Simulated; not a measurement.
**Single-point calculation, with input and output: ScAl**

- system: ScAl (Cm, 8 atoms in the cell)
- method: DFT PBEsol, scalar-relativistic, plane waves, PAW, no spin polarisation

The structure derives from a Materials Project entry. It belongs to a series of runs on one base structure; here: mode 4 (42.9 1/cm) frozen in, largest displacement +0.105 A. Figures and captions count atoms from 1; the log counts them from 0 in places.

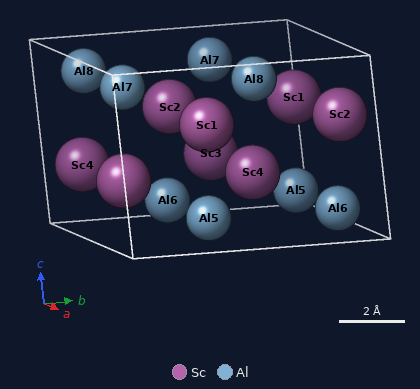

**Figure 1.** The input geometry (spheres-only view of the cell 2 times as large as that of the calculation, set on its symmetry axes, seen slightly off an axis; atoms are numbered from 1 in the order of the input). An atom can appear more than once, as a periodic image.

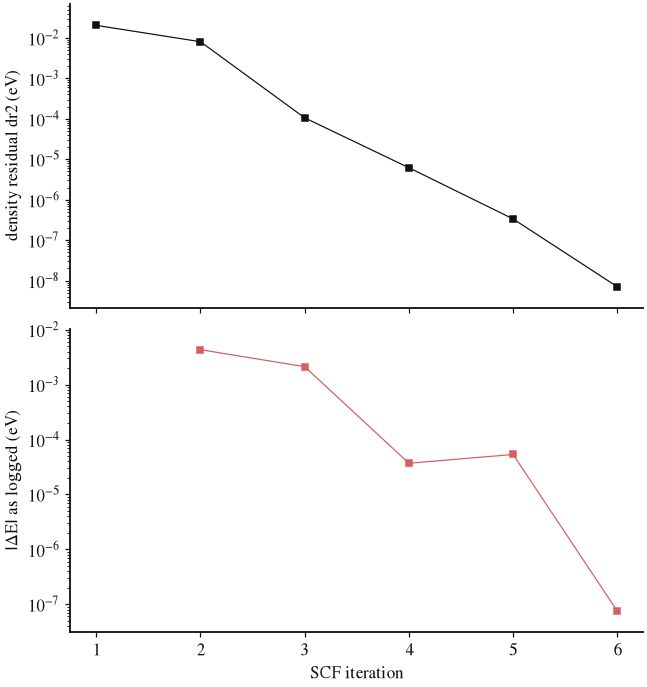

**Figure 2.** Convergence of the self-consistent field: density residual dr2 and size of the energy change against the SCF iteration. The residual falls at every step.

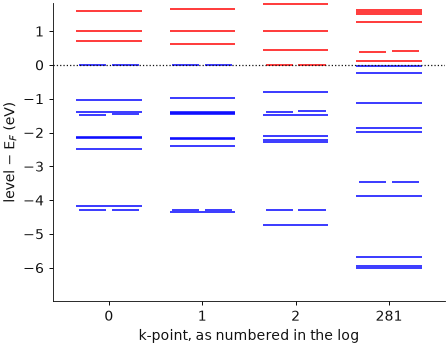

**Figure 3.** Kohn–Sham levels near the Fermi level (dotted) at the few k-points that the log prints; levels within 0.02 eV of each other stand side by side. The system is metallic on the full mesh.

These pictures come from the run below.

**Input**
```yaml
crystal:
  lattice:
    - [-3.29071463, 0.0, 4.3368114787]
    - [-3.29071463, 0.0, -4.3368114787]
    - [1.645357315, -5.5086346001, 0.0]
  atoms:
    - { symbol: Sc, position: [0.5522511759, 0.2850079037, 0.674518159] }
    - { symbol: Sc, position: [0.0350079037, 0.8022511759, 0.674518159] }
    - { symbol: Sc, position: [0.4555122677, 0.7055122677, 0.3290458215] }
    - { symbol: Sc, position: [0.9572286527, 0.2072286527, 0.3219178605] }
    - { symbol: Al, position: [0.4103193885, 0.1592850183, 0.1392088138] }
    - { symbol: Al, position: [0.9092850183, 0.6603193885, 0.1392088138] }
    - { symbol: Al, position: [0.5744131173, 0.8244131173, 0.8614322881] }
    - { symbol: Al, position: [0.1059824759, 0.3559824759, 0.8601500843] }
basis:
  ecutwfc: 420
kpoints:
  mp_grid: { grid: [10, 10, 10] }
hamiltonian:
  xc: pbesol
scf:
  occupations: { method: gaussian, width: 0.15 }
output:
  forces: true
  stress: true
  eigenvalues: true
```

Launched with:
```bash
dft run input.yaml --threads 2 --pin off --max-ram 5120MiB --backend cpu --events-out ev --progress --plain --runs-dir out
```

**Output**
```
Engine: dft, x86_64-unknown-linux-gnu
Pseudopotentials: kind: paw
Pseudopotential: Sc, paw, valence charge 11, recommended cutoff 420 eV (normal), Sc.paw
Pseudopotential: Al, paw, valence charge 3, recommended cutoff 420 eV (normal), Al.paw
Functional definition: PBEsol
  exchange = pbesol_x
  correlation = pbesol_c
Crystal: 8 atoms, lattice volume = 157.230 Å³
Basis set: ecut = 420 eV, 3057 PW (Γ), exchange–correlation on 80×80×80 points (8 copies of the dense FFT grid, shifted against one another)
Bands: 36, of which v1, the nominal top of the filled ones, is band 28 counted from 1 (27 counted from 0)
Symmetry: 2 space group operations
Space group: Cm (ITA 8), of the structure as read, at distance tolerance 5.4e-5 Å
k-points: 282 of 1000 (time reversal used)
Non-local potential: Sc, projectors of the file, l = 0: 3, l = 1: 2, l = 2: 3, l = 3: 1
Non-local potential: Al, projectors of the file, l = 0: 2, l = 1: 2, l = 2: 1
PAW form: soft (Blöchl's): semilocal exchange-correlation on the pseudo side does not see the compensation charge
PAW frozen core: Sc, regenerated for the run's functional, and the local potential with it (the file was generated under x = pbe(κ = 0.804, μ = 0.2195149727645171), c = pbe(β = 0.06672455060314922))
PAW frozen core: Al, regenerated for the run's functional, and the local potential with it (the file was generated under x = pbe(κ = 0.804, μ = 0.2195149727645171), c = pbe(β = 0.06672455060314922))
PAW one-centre angular grid: Sc, 590 points (default); XC on 64 Gauss nodes
PAW one-centre angular grid: Al, 110 points (default); XC on 64 Gauss nodes
Initial density: superposition of atomic densities (neutral atoms: chi_scale 0, normalization atom), corrected by the library's trained network
Initial wavefunctions: pseudopotential atomic-orbital guess
Functional: x = pbesol(κ = 0.804, μ = 0.12345679012345678), c = pbesol(β = 0.046)
SCF iter   1: F=—  HF=-10547.008882 eV  |F-HF|=—  |Δ(HF+E_count)|=         —  Δρ=3.22e-3  dr2=2.05e-2  ethr=1.77e-3  ⟨swp⟩=5.9  Hψ=44545  notcnv=0
preconditioner: auto → Kerker (q_TF=auto, 2.297 Å⁻¹)  [metal: Δε(μ)=0.001 eV  Ē_g=3.973 eV  σ=0.150 eV  W_gap=0.00  n_scr=26 (ndim 8)  ℏωp=14.5 eV  f_vac=0.000  D(μ)=9.99/eV (n_scr^D=96)]
SCF iter   2: F=—  HF=-10547.004564 eV  |F-HF|=—  |Δ(HF+E_count)|=   4.32e-3  Δρ=1.86e-3  dr2=8.07e-3  ethr=3.66e-5  ⟨swp⟩=1.4  Hψ=12574  notcnv=0
SCF iter   3: F=—  HF=-10547.002447 eV  |F-HF|=—  |Δ(HF+E_count)|=   2.12e-3  Δρ=2.24e-4  dr2=1.06e-4  ethr=1.44e-5  ⟨swp⟩=2.0  Hψ=13043  notcnv=0
SCF iter   4: F=—  HF=-10547.002410 eV  |F-HF|=—  |Δ(HF+E_count)|=   3.70e-5  Δρ=5.80e-5  dr2=6.19e-6  ethr=1.89e-7  ⟨swp⟩=2.0  Hψ=12994  notcnv=0
SCF iter   5: F=—  HF=-10547.002357 eV  |F-HF|=—  |Δ(HF+E_count)|=   5.34e-5  Δρ=1.29e-5  dr2=3.36e-7  ethr=1.10e-8  ⟨swp⟩=2.0  Hψ=13266  notcnv=0
SCF iter   6: F=-10547.002357 eV  HF=-10547.002357 eV  |F-HF|=4.34e-9  |Δ(HF+E_count)|=   7.52e-8  Δρ=2.41e-6  dr2=7.07e-9  ethr=1.79e-10  ⟨swp⟩=8.7  Hψ=37103  notcnv=0
SCF 1 converged in 6 iterations: F = -10547.002357 eV  dr2 = 7.07e-9
  greatest PAW one-centre occupation: 0.998 electrons in one spin orbital (limit 2), on the Sc atom at site 2 (counted from 0), in its partial waves of l = 0
SCF converged after 6 iterations
Free energy (F): -10547.002357 eV
Harris-Foulkes:  -10547.002357 eV  (|F-HF|=4.34e-9)
Internal energy: -10546.889764 eV  (E = F + TS)
E sigma→0 (E₀):  -10546.946061 eV
Entropy (-TS):   -0.112592 eV (-14.074 meV/atom)
Fermi energy:    8.860418 eV
--- Per-component energies (eV) ---
  E_band       = -627.512417
  E_kinetic    = 1136.443117
  E_local      = -3778.560817  (includes V_loc(G=0)·N_el)
  E_nonlocal   = 378.543389
  E_hartree    = 1373.468862
  E_xc         = -571.766015
  E_vxc        = -631.824023  (∫ρ·V_xc dr)
  E_paw        = -5547.960040  (= ΣΔE_a)
  E_vpaw       = -479.050797  (= ΣTr[D̂ρ^β])
  E_aug_tail   = 0.000032  (compensation charges beyond the density's cutoff)
  E_ewald      = -3537.650950
  E_core_change = 0.592656  (= ΣΔE_core)
  E_smearing   = -0.112592  (= −TS)
  E_closure    = -0.000000  (closes the sum)
  Σ components = -10547.002357   (vs F -10547.002357, Δ=0.00e0)
--- Forces (eV/Å), atoms counted from 1 ---
  atom   1  Sc    -0.00410920    -0.01778110    -0.02295259
  atom   2  Sc    -0.00410920    -0.01778110     0.02295259
  atom   3  Sc     0.00015827     0.01662070     0.00000000
  atom   4  Sc     0.00833964     0.00438757     0.00000000
  atom   5  Al    -0.00156504     0.00674385    -0.00091094
  atom   6  Al    -0.00156504     0.00674385     0.00091094
  atom   7  Al    -0.03612031     0.00164841     0.00000000
  atom   8  Al     0.03896783    -0.00058248     0.00000000
  max |Σ_I F_I| component: 3.06e-6 eV/Å
--- Stress (GPa, compression-positive) ---
        0.135000       0.022117       0.000000
        0.022117      -0.021717       0.000000
        0.000000       0.000000      -0.055649
  P = ⅓ Tr σ = 0.0192 GPa (0.192 kbar)
--- Band table (eV; the first three rows and the last of 282) ---
  k-point 0: bands = ["-40.1789", "-40.1469", "-40.1450", "-40.1386", "-19.0074", "-19.0062", "-18.9943", "-18.9833", "-18.9117", "-18.9062", "-18.8830", "-18.8687", "-18.8678", "-18.8614", "-18.7831", "-18.7239", "0.5650", "4.5583", "4.5671", "4.6880", "6.3834", "6.6961", "6.7272", "7.3840", "7.3968", "7.4695", "7.8120", "8.8554", "8.8589", "9.5611", "9.8618", "10.4435", "10.8276", "10.8806", "11.1397", "11.1511"]
  k-point 1: bands = ["-40.1789", "-40.1469", "-40.1450", "-40.1386", "-19.0073", "-19.0061", "-18.9940", "-18.9822", "-18.9116", "-18.9062", "-18.8841", "-18.8687", "-18.8680", "-18.8618", "-18.7832", "-18.7237", "0.6061", "4.5172", "4.5597", "4.5708", "6.4573", "6.6703", "6.7132", "7.4001", "7.4314", "7.4654", "7.8928", "8.8598", "8.8635", "9.4906", "9.8617", "10.5059", "10.8238", "10.9108", "11.1271", "11.1538"]
  k-point 2: bands = ["-40.1787", "-40.1469", "-40.1452", "-40.1386", "-19.0069", "-19.0059", "-18.9932", "-18.9793", "-18.9116", "-18.9063", "-18.8873", "-18.8687", "-18.8686", "-18.8628", "-18.7835", "-18.7234", "0.7227", "4.1274", "4.5621", "4.5717", "6.5768", "6.6319", "6.7545", "7.3712", "7.4840", "7.4916", "8.0716", "8.8671", "8.8714", "9.2998", "9.8634", "10.6643", "10.8160", "10.9205", "11.0952", "11.1581"]
  k-point 281: bands = ["-40.1654", "-40.1580", "-40.1468", "-40.1390", "-19.0218", "-19.0196", "-18.9989", "-18.9950", "-18.9084", "-18.9012", "-18.8764", "-18.8682", "-18.8559", "-18.8535", "-18.7573", "-18.7481", "2.8659", "2.8986", "3.1844", "4.9931", "5.3942", "5.3961", "6.8753", "6.9976", "7.7283", "8.6279", "8.8257", "8.9665", "9.2501", "9.2693", "10.1447", "10.3808", "10.4203", "10.4816", "10.7350", "10.7480"]
```

**Results in brief**

| quantity | value |
| --- | --- |
| outcome | converged |
| space group (tolerance 0.01 Å) | Cm (8) |
| electrons treated | 56 |
| free energy | −10547.0024 eV |
| Fermi energy | 8.860 eV |
| gap on the k-point mesh | none (metallic) |
| pressure | 0.02 GPa |
| largest force (length of the vector) | 0.039 eV/Å |
| hardware | 2 threads of Intel Xeon (Granite Rapids), 192 GiB of memory available, shared host |
| wall time | 29 s (CPU time 59 s) |
| peak memory | 1.3 GiB |
